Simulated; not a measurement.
## FeS2 (Marcasite): G0W0 on DFT+U starts

How do the start's gap and the G0W0 gap of FeS2 (Marcasite) follow the U on Fe d?

Method: G0W0 on a series of starts, plane waves, PAW.

The database entry behind the starting cell differs from later determinations by our own check (an axis about 0.6 % short against later determinations), so it need not match the best structure at ambient conditions.

In doubt: one-shot GW on d or f shells is unsure, so the values of those runs are not to be relied on.

### 1. Set-up

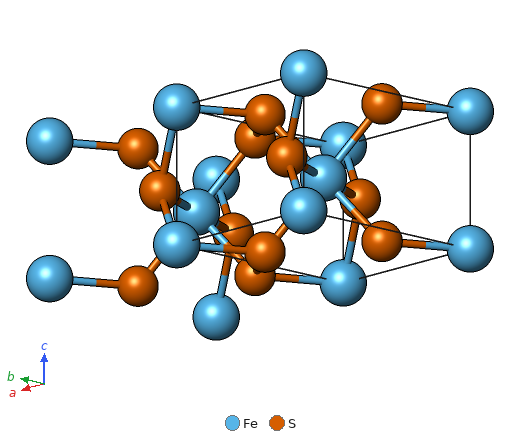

The cell as given, from a free direction (iron blue, sulfur orange). 2×1×1 cells are drawn. Some periodic images of atoms are drawn too.

Coordinates:

```cif
data_structure
_symmetry_space_group_name_H-M 'Pnnm'
_symmetry_Int_Tables_number 58
_cell_length_a 4.4400
_cell_length_b 5.3900
_cell_length_c 3.3700
_cell_angle_alpha 90.000
_cell_angle_beta 90.000
_cell_angle_gamma 90.000
_cell_volume 80.65
loop_
_atom_site_label
_atom_site_type_symbol
_atom_site_symmetry_multiplicity
_atom_site_Wyckoff_symbol
_atom_site_fract_x
_atom_site_fract_y
_atom_site_fract_z
_atom_site_occupancy
Fe1 Fe 2 a 0.00000 0.00000 0.00000 1
S1 S 4 g 0.20300 0.37500 0.00000 1
```

The cell and positions come from the Crystallography Open Database and are kept as given unless a step says otherwise. The default PAW set here is soft_2. Its files were made with PBE.

### 2. Start PBE

Now the one-shot GW correction: screening in the RPA, then the self-energy of the levels asked for.

This step: G0W0 on PBE, plane waves, PAW.

input.yaml

```yaml
crystal:
  lattice:
    - [4.44, 0.0, 0.0]
    - [0.0, 5.39, 0.0]
    - [0.0, 0.0, 3.37]
  atoms:
    - { symbol: Fe, position: [0.0, 0.0, 0.0] }
    - { symbol: Fe, position: [0.5, 0.5, 0.5] }
    - { symbol: S, position: [0.203, 0.375, 0.0] }
    - { symbol: S, position: [0.297, 0.875, 0.5] }
    - { symbol: S, position: [0.797, 0.625, 0.0] }
    - { symbol: S, position: [0.703, 0.125, 0.5] }
kpoints:
  mp_grid: { grid: [4, 4, 4] }
hamiltonian:
  xc: pbe
scf:
  occupations: { method: fixed }
gw:
  n_empty_bands: 336
  ecut_chi: 150.0
  qp_bands: [v2, c2]
  qp_kpoints: band_edges
  screening: { model: contour_deformation }
```

Launch:

```
$ dft run input.yaml --threads 2 --pin off --max-ram 92160MiB --backend cuda --events-out ev --progress --plain --runs-dir out --devices 1 --max-vram 13GiB  # rebuilt from the run's record
```

Numbers of over 12 decimals in the logs are rounded to 6 here.

Output:

```text
GPUs: using 1 of 1 available (devices: 1).
Engine: dft, x86_64-unknown-linux-gnu
Pseudopotentials: kind: paw
Pseudopotential: Fe, paw, valence charge 16, recommended cutoff 420 eV (normal), Fe.paw
Pseudopotential: S, paw, valence charge 6, recommended cutoff 420 eV (normal), S.paw
Functional definition: PBE
  parameter kappa = 0.804
  parameter beta = 0.066725
  exchange = pbe_x(kappa = kappa, mu = beta*pi^2/3)
  correlation = pbe_c(beta = beta)
device memory: the entry about to start is reckoned to put 1.1 GiB on a device that reports 28.1 GiB free (of which the cap on the GPU budget leaves the run 13.0 GiB)
GPU FFT provider: cuFFT
GPU libraries: cuBLAS 13.8.2, cuFFT 12.4.0, cuSOLVER 12.3.4
Crystal: 6 atoms, lattice volume = 80.649 Å³
Basis set: ecut = 420 eV, 1587 PW (Γ)
Bands: 34, of which v1, the nominal top of the filled ones, is band 28 counted from 1 (27 counted from 0)
Symmetry: 8 space group operations
Space group: Pnnm (ITA 58), of the structure as read, at distance tolerance 4.3e-5 Å
k-points: 27 of 64
Non-local potential: Fe, projectors of the file, l = 0: 3, l = 1: 2, l = 2: 3, l = 3: 1
Non-local potential: S, projectors of the file, l = 0: 2, l = 1: 2, l = 2: 2
PAW form: soft (Blöchl's): semilocal exchange-correlation on the pseudo side does not see the compensation charge
PAW one-centre angular grid: Fe, 590 points (default); XC on 64 Gauss nodes
PAW one-centre angular grid: S, 110 points (default); XC on 64 Gauss nodes
Initial density: superposition of atomic densities (neutral atoms: chi_scale 0, normalization atom), corrected by the library's trained network
Initial wavefunctions: pseudopotential atomic-orbital guess
GPU buffer pool allocated for 28800 grid points (all kernels)
GPU transforms: local potential and band sums: pruned to the plane-wave sphere, on 30×40×24
Functional: x = pbe(κ = 0.804, μ = 0.219515), c = pbe(β = 0.066725)
SCF iter   1: F=—  HF=-12572.409331 eV  |F-HF|=—  |Δ(HF+E_count)|=         —  Δρ=6.38e-3  dr2=1.01e-2  ethr=1.77e-3  ⟨swp⟩=4.7  Hψ=3290  notcnv=0  defer=96
preconditioner: auto → Resta (q_TF=auto, 2.567 Å⁻¹)  ε∞=13.2  [insulator: Δε(μ)=0.919 eV  Ē_g=7.494 eV  n_scr=20 (ndim 8)  ℏωp=26.2 eV  f_vac=0.000  ε∞_Penn≈13.2]
SCF iter   2: F=—  HF=-12572.406074 eV  |F-HF|=—  |Δ(HF+E_count)|=   3.26e-3  Δρ=3.82e-3  dr2=5.13e-3  ethr=1.81e-5  ⟨swp⟩=2.0  Hψ=1714  notcnv=0  defer=108
SCF iter   3: F=—  HF=-12572.407394 eV  |F-HF|=—  |Δ(HF+E_count)|=   1.32e-3  Δρ=4.76e-3  dr2=1.64e-2  ethr=9.15e-6  ⟨swp⟩=2.6  Hψ=1649  notcnv=0  defer=107  recentre
SCF iter   4: F=—  HF=-12572.405796 eV  |F-HF|=—  |Δ(HF+E_count)|=   1.60e-3  Δρ=5.53e-4  dr2=1.03e-4  ethr=9.15e-6  ⟨swp⟩=2.0  Hψ=1234  notcnv=0  defer=107
SCF iter   5: F=—  HF=-12572.405807 eV  |F-HF|=—  |Δ(HF+E_count)|=   1.02e-5  Δρ=1.18e-4  dr2=7.96e-6  ethr=1.83e-7  ⟨swp⟩=2.4  Hψ=1363  notcnv=0  defer=66
SCF iter   6: F=—  HF=-12572.405809 eV  |F-HF|=—  |Δ(HF+E_count)|=   2.76e-6  Δρ=4.19e-5  dr2=1.18e-6  ethr=1.42e-8  ⟨swp⟩=2.3  Hψ=1388  notcnv=0  defer=54
SCF iter   7: F=—  HF=-12572.405810 eV  |F-HF|=—  |Δ(HF+E_count)|=   2.73e-7  Δρ=1.65e-5  dr2=1.84e-7  ethr=2.11e-9  ⟨swp⟩=2.1  Hψ=1314  notcnv=0  defer=54
SCF iter   8: F=-12572.405810 eV  HF=-12572.405810 eV  |F-HF|=1.80e-8  |Δ(HF+E_count)|=   3.41e-9  Δρ=5.64e-6  dr2=2.41e-8  ethr=1.79e-10  ⟨swp⟩=7.2  Hψ=2934  notcnv=0
SCF 1 converged in 8 iterations: F = -12572.405810 eV  dr2 = 2.41e-8
[...]
device memory: the entry about to start is reckoned to put 1.1 GiB (of the 1.2 GiB reckoned in all, the device holds 0.1 GiB already) on a device that reports 27.9 GiB free (of which the cap on the GPU budget leaves the run 12.9 GiB)
NSCF: frozen V_eff on 27 k-points, pencils in batches of 32, up to order 136
[...]
device memory: the entry about to start is reckoned to put 3.1 GiB on a device that reports 28.0 GiB free (of which the cap on the GPU budget leaves the run 13.0 GiB)
NSCF: frozen V_eff on 27 k-points
G₀W₀ screening: q 1/27
[... further progress lines ...]
SCF converged after 8 iterations
Free energy (F): -12572.405810 eV
Harris-Foulkes:  -12572.405810 eV  (|F-HF|=1.80e-8)
Internal energy: -12572.405810 eV  (E = F + TS)
E sigma→0 (E₀):  -12572.405810 eV
Fermi energy:    12.672436 eV
--- Per-component energies (eV) ---
  E_band       = -482.008170
  E_kinetic    = 1147.257213
  E_local      = -6145.371984  (includes V_loc(G=0)·N_el)
  E_nonlocal   = 540.289304
  E_hartree    = 2623.683702
  E_xc         = -630.494250
  E_vxc        = -662.422717  (∫ρ·V_xc dr)
  E_paw        = -5128.628538  (= ΣΔE_a)
  E_vpaw       = -609.143561  (= ΣTr[D̂ρ^β])
  E_aug_tail   = 0.001657  (compensation charges beyond the density's cutoff)
  E_ewald      = -4979.142911
  E_smearing   = -0.000000  (= −TS)
  E_closure    = -0.000000  (closes the sum)
  Σ components = -12572.405810   (vs F -12572.405810, Δ=0.00e0)
--- Band table (eV; the first three rows and the last of 27) ---
  k-point 0: bands = [... 24 lower, 11.7062, 11.8899, 11.9297, 12.1978, 13.8612, 14.1350, 15.3839, 15.7983, ... 2 higher]
  k-point 1: bands = [... 24 lower, 11.6880, 11.7314, 12.5250, 12.6426, 14.2956, 14.3127, 14.3644, 15.1967, ... 2 higher]
  k-point 2: bands = [... 24 lower, 11.7695, 11.7695, 12.2947, 12.2947, 14.2036, 14.2036, 14.4044, 14.4044, ... 2 higher]
  k-point 26: bands = [... 24 lower, 12.0627, 12.0627, 12.3398, 12.3398, 14.2799, 14.2799, 14.8167, 14.8167, ... 2 higher]
--- G₀W₀: contour deformation, 7 samples at zero and on the imaginary axis and 1 off it, 64 q-points, 336 empty bands' worth ---
  eigenvalues of the whole cell's RPA ε∞ on this k-mesh (on a slab, of 1 + 4πα/V) = 18.3474, 19.8833, 20.9953; static W/v taken at q = 0 is 0.051279
  gw.qp_kpoints: band_edges: 27 of 27 stored k-points solved, in 2 passes; an edge of the gap read off the rows below is read off those points alone
    ik  band        ε_KS         Σx   Σc(E_QP)       V_xc       Z   E_QP_lin       E_QP  E_QP is
     0    27     11.9297   -33.6359     5.0099   -29.2785  0.6369    12.5681    12.5822  root
     0    28     12.1978   -30.6452     2.8236   -28.4449  0.6618    12.8126    12.8211  root
     0    29     13.8612   -11.9170    -3.7422   -15.7135  0.7519    13.9156    13.9156  root
     0    30     14.1350   -25.5942    -3.8446   -30.2451  0.6696    14.9603    14.9413  root
     1    27     12.5250   -33.3325     5.0225   -28.8732  0.6558    13.0801    13.0882  root
     1    28     12.6426   -33.3415     5.4172   -28.4323  0.6594    13.1437    13.1506  root
     1    29     14.2956   -23.9911    -4.3652   -29.1018  0.6723    15.0590    15.0411  root
     1    30     14.3127   -20.1741    -2.8450   -23.5063  0.7035    14.8050    14.7999  root
     2    27     12.2947   -35.6144     6.4156   -29.8270  0.6338    12.9090    12.9229  root
     2    28     12.2947   -35.6144     6.4156   -29.8270  0.6338    12.9090    12.9229  root
     2    29     14.2036   -22.2337    -5.4624   -28.4408  0.6707    14.9700    14.9483  root
     2    30     14.2036   -22.2337    -5.4624   -28.4408  0.6707    14.9700    14.9483  root
     3    27     12.0897   -33.2909     4.8538   -29.0579  0.6451    12.6991    12.7105  root
     3    28     12.1944   -29.2969     3.8996   -25.7848  0.6726    12.5779    12.5819  root
[...]
25    30     14.3660   -21.4387    -3.7712   -25.8052  0.6896    14.9714    14.9614  root
    26    27     12.3398   -36.1909     6.6631   -30.1652  0.6331    12.9632    12.9772  root
    26    28     12.3398   -36.1909     6.6631   -30.1652  0.6331    12.9632    12.9772  root
    26    29     14.2799   -15.4653    -3.6574   -19.4272  0.7265    14.5863    14.5844  root
    26    30     14.2799   -15.4653    -3.6574   -19.4272  0.7265    14.5863    14.5844  root
```

It took 34 s on 1 × NVIDIA H100 80GB HBM3 (shared by 6 runs) with 2 threads of AMD EPYC 7R13 (Zen 3), shared host; peak memory 1.8 GiB.

In the SCF lines HF is the Harris–Foulkes energy and dr2 the Hartree energy of the density residual, in eV; the loop may stop once dr2 is under the threshold and the program's other checks hold. Hψ counts applications of the Hamiltonian.

This step gave:

```
bands summed                                 : 364
RPA ε∞ on this mesh (eigenvalues)            : 18.35, 19.88, 21.00
plane waves in the screening matrix          : 345
q-points in the mesh                         : 64
G0W0 gap on the mesh                         : 0.7368 eV
k of the valence top                         : 0.25, 0, 0.25
k of the conduction bottom                   : 0, 0, 0
starting gap on the mesh                     : 0.9024 eV
Z at the valence top                         : 0.6628
Z at the conduction bottom                   : 0.7519
least direct G0W0 gap on the computed points : 1.094 eV
```

The gap on the mesh goes from 0.90 eV to 0.74 eV, a correction of −0.17 eV, though a band edge has moved to another state.

### 3. Start PBE+U(Fe-d,1)

A Hubbard term shifts the chosen shell in the start, and with it the screening and the orbitals.

This step: G0W0 on PBE+U, plane waves, PAW.

Changes to input.yaml since step 2:

```diff
@@ -16,2 +16,3 @@
   xc: pbe
+  hubbard: { sites: [{ species: Fe, l: d, u_eff: 1.0 }] }
 scf:
```

Output:

```text
Fe: projections on atomic orbitals take those of the free atom [Ne] 3s2 3p6 3d6 4s2, of charge +0.00 (hamiltonian.pseudopotentials.projection_atoms); the dataset's partial waves leave at most 1.1e-6 of an orbital's norm unspanned inside its sphere
S: projections on atomic orbitals take those of the free atom [Ne] 3s2 3p4, of charge +0.00 (hamiltonian.pseudopotentials.projection_atoms); the dataset's partial waves leave at most 1.6e-7 of an orbital's norm unspanned inside its sphere
GPUs: using 1 of 1 available (devices: 1).
[...]
GPU FFT provider: cuFFT
GPU libraries: cuBLAS 13.8.2, cuFFT 12.4.0, cuSOLVER 12.3.4
Crystal: 6 atoms, lattice volume = 80.649 Å³
Basis set: ecut = 420 eV, 1587 PW (Γ)
Bands: 34, of which v1, the nominal top of the filled ones, is band 28 counted from 1 (27 counted from 0)
[... 1 set-up line left out ...]
[...]
k-points: 27 of 64
[...]
GPU buffer pool allocated for 28800 grid points (all kernels)
[...]
Occupation matrices written to <dir>
[...]
0    27     11.7150   -33.9697     5.1408   -29.6659  0.6465    12.5330    12.5521  root
     0    28     12.0877   -31.1674     3.0930   -28.8209  0.6709    12.8242    12.8342  root
     0    29     13.8511   -11.8236    -3.8031   -15.7067  0.7562    13.9312    13.9310  root
     0    30     14.1516   -24.9626    -4.3043   -30.1522  0.6781    15.0557    15.0368  root
     1    27     12.2928   -33.4259     4.9882   -29.1926  0.6657    13.0355    13.0477  root
     1    28     12.3954   -33.3445     5.4488   -28.5783  0.6704    13.0675    13.0780  root
     1    29     14.2444   -19.5477    -2.9100   -23.0160  0.7148    14.8078    14.8026  root
     1    30     14.3389   -23.5090    -4.7546   -29.0720  0.6801    15.1649    15.1473  root
[...]
26    27     12.0376   -36.4567     6.7230   -30.6061  0.6428    12.8879    12.9100  root
    26    28     12.0376   -36.4567     6.7230   -30.6061  0.6428    12.8879    12.9100  root
    26    29     14.2439   -15.0192    -3.7242   -19.0922  0.7350    14.5947    14.5927  root
    26    30     14.2439   -15.0192    -3.7242   -19.0922  0.7350    14.5947    14.5927  root
[key lines of the parts left out:]
SCF converged after 11 iterations
Free energy (F): -12570.728490 eV
Fermi energy:    12.483974 eV
```

It took 23 s on 1 × NVIDIA H100 80GB HBM3 (shared by 6 runs) with 2 threads; peak memory 1.9 GiB.

This step gave:

```
bands summed                                 : 364
RPA ε∞ on this mesh (eigenvalues)            : 15.26, 17.16, 18.18
plane waves in the screening matrix          : 345
q-points in the mesh                         : 64
G0W0 gap on the mesh                         : 0.8280 eV
k of the valence top                         : 0.25, 0, 0.25
k of the conduction bottom                   : 0, 0, 0
starting gap on the mesh                     : 1.190 eV
Z at the valence top                         : 0.6741
Z at the conduction bottom                   : 0.7562
least direct G0W0 gap on the computed points : 1.097 eV
```

Against the run with 4×4×4 mesh, 336 empty bands, screening to 150 eV on PBE, the gap moves by +0.09 eV, while the start moved by +0.29 eV.

### 4. Start PBE+U(Fe-d,2)

Changes to input.yaml since step 3:

```diff
@@ -16,3 +16,3 @@
   xc: pbe
-  hubbard: { sites: [{ species: Fe, l: d, u_eff: 1.0 }] }
+  hubbard: { sites: [{ species: Fe, l: d, u_eff: 2.0 }] }
 scf:
```

Output:

```text
[...]
GPUs: using 1 of 1 available (devices: 1).
[...]
GPU FFT provider: cuFFT
GPU libraries: cuBLAS 13.8.2, cuFFT 12.4.0, cuSOLVER 12.3.4
Crystal: 6 atoms, lattice volume = 80.649 Å³
Basis set: ecut = 420 eV, 1587 PW (Γ)
Bands: 34, of which v1, the nominal top of the filled ones, is band 28 counted from 1 (27 counted from 0)
[... 1 set-up line left out ...]
[...]
k-points: 27 of 64
[...]
1    30     14.4107   -22.9910    -5.1599   -28.9958  0.6869    15.2722    15.2556  root
[...]
26    27     11.7060   -36.6351     6.7265   -31.0252  0.6517    12.7910    12.8226  root
    26    28     11.7060   -36.6351     6.7265   -31.0252  0.6517    12.7910    12.8226  root
    26    29     14.2080   -14.5751    -3.7985   -18.7654  0.7428    14.6019    14.5996  root
    26    30     14.2080   -14.5751    -3.7985   -18.7654  0.7428    14.6019    14.5996  root
[key lines of the parts left out:]
SCF converged after 11 iterations
Free energy (F): -12569.129090 eV
Fermi energy:    12.363204 eV
```

Elapsed: 28 s, on 1 × NVIDIA H100 80GB HBM3 (shared by 6 runs) with 2 threads; peak memory 1.9 GiB; 33 s of CPU time.

This step gave:

```
bands summed                                 : 364
RPA ε∞ on this mesh (eigenvalues)            : 13.12, 14.97, 15.98
plane waves in the screening matrix          : 345
G0W0 gap on the mesh                         : 0.9597 eV
k of the valence top                         : 0.25, 0, 0.25
k of the conduction bottom                   : 0, 0, 0
starting gap on the mesh                     : 1.362 eV
least direct G0W0 gap on the computed points : 1.118 eV
```

Against the run with 4×4×4 mesh, 336 empty bands, screening to 150 eV on PBE+U(Fe-d,1), the gap moves by +0.13 eV, while the start moved by +0.17 eV.

### 5. Start PBE+U(Fe-d,5)

Changes to input.yaml since step 4:

```diff
@@ -16,3 +16,3 @@
   xc: pbe
-  hubbard: { sites: [{ species: Fe, l: d, u_eff: 2.0 }] }
+  hubbard: { sites: [{ species: Fe, l: d, u_eff: 5.0 }] }
 scf:
```

Output:

```text
[...]
GPUs: using 1 of 1 available (devices: 1).
[...]
GPU FFT provider: cuFFT
GPU libraries: cuBLAS 13.8.2, cuFFT 12.4.0, cuSOLVER 12.3.4
Crystal: 6 atoms, lattice volume = 80.649 Å³
Basis set: ecut = 420 eV, 1587 PW (Γ)
Bands: 34, of which v1, the nominal top of the filled ones, is band 28 counted from 1 (27 counted from 0)
[... 1 set-up line left out ...]
[...]
k-points: 27 of 64
[...]
1    30     14.5461   -17.7471    -4.5923   -22.9729  0.7357    15.1850    15.1795  root
[...]
26    27     10.7454   -28.6679     4.0523   -25.5573  0.7168    11.6742    11.6872  root
    26    28     10.7454   -28.6679     4.0523   -25.5573  0.7168    11.6742    11.6872  root
    26    29     14.1172   -13.3262    -4.0351   -17.8620  0.7620    14.6208    14.6179  root
    26    30     14.1172   -13.3262    -4.0351   -17.8620  0.7620    14.6208    14.6179  root
[key lines of the parts left out:]
SCF converged after 11 iterations
Free energy (F): -12564.840214 eV
Fermi energy:    12.073146 eV
```

Elapsed: 26 s, on 1 × NVIDIA H100 80GB HBM3 (shared by 6 runs) with 2 threads; peak memory 1.9 GiB.

Numbers from this step:

```yaml
bands_summed: 364
rpa_eps_infinity_on_this_mesh_eigenvalues: 9.511, 10.74, 11.71
plane_waves_in_the_screening_matrix: 345
g0w0_gap_on_the_mesh: 1.346 eV
k_of_the_valence_top: 0, 0, 0
k_of_the_conduction_bottom: 0, 0.25, 0
starting_gap_on_the_mesh: 1.596 eV
least_direct_g0w0_gap_on_the_computed_points: 1.382 eV
```

Against the run with 4×4×4 mesh, 336 empty bands, screening to 150 eV on PBE+U(Fe-d,2), the gap moves by +0.39 eV, while the start moved by +0.23 eV.

### 6. The series

All with 4×4×4 mesh, 336 empty bands, screening to 150 eV. Times are wall times on 1 × NVIDIA H100 80GB HBM3 (shared by 6 runs) with 2 threads of AMD EPYC 7R13 (Zen 3), shared host, good to a factor of about two.

```
U on Fe d (eV)  starting gap (eV)  G0W0 gap (eV)  shift (eV)  mean RPA ε∞  time
             0               0.90           0.74       −0.17        19.74  34 s
             1               1.19           0.83       −0.36        16.87  23 s
             2               1.36           0.96       −0.40        14.69  28 s
             5               1.60           1.35       −0.25        10.65  26 s
```

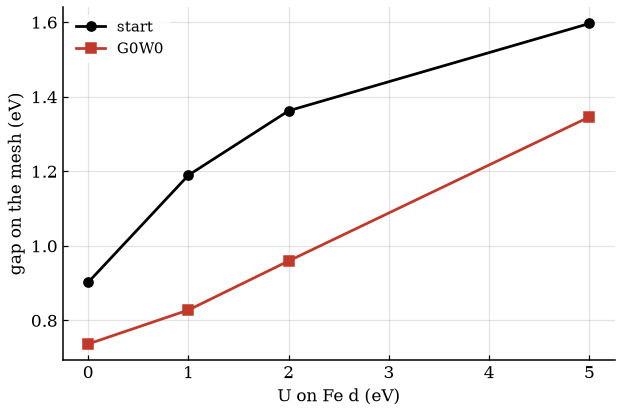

Starting and G0W0 gaps against the U on Fe d.

### 7. What came out

| Item | Value |
| --- | --- |
| PBE | start 0.90 eV, G0W0 0.74 eV |
| PBE+U(Fe-d,1) | start 1.19 eV, G0W0 0.83 eV |
| PBE+U(Fe-d,2) | start 1.36 eV, G0W0 0.96 eV |
| PBE+U(Fe-d,5) | start 1.60 eV, G0W0 1.35 eV |
| known limits | not at the basis limit; no spin polarisation; d states lean on the start; coarse k mesh |

**Reading.** From 0 to 5 eV the starting gap changes by +0.69 eV and the G0W0 gap by +0.61 eV, while the mean ε∞ goes from 19.74 to 10.65. Bands and cutoff are finite, so the gap is not at the basis limit. The miss can reach some tenths of an eV and take either sign; the mesh is an error of its own. The 4×4×4 mesh is coarse for this cell (its supercell is 13 Å along the shortest edge). The RPA ε∞ on it, from the PBE start, is 18.35, 19.88 and 21.00; such meshes misread the long-range screening, most where the gap is narrow. The runs have no spin polarisation. For a closed low-spin shell that is the natural state; where a d or f shell is open it is a constraint, and the gap is then not the crystal's own. With d states at the gap, one-shot GW leans hard on its start.

[Paths, hosts, dates, memory and timing lines, banners, echoed tables and standing remarks are left out of the program output.]

[Logs are printed without paths, hosts, clocks, repeated set-up lines and the standing remarks that a program may print on its own settings, such as how far it seeks lower states.]

[Runs of the session that timed out or met a known fault of the program may be left out.]

[Cells called generated may have been cut or substituted from an entry of the Crystallography Open Database or the Materials Project.]

[Hosts, paths, dates, database ids (printed as entryN), source tags and the programs' standing remarks are cut or masked in the printed files.]
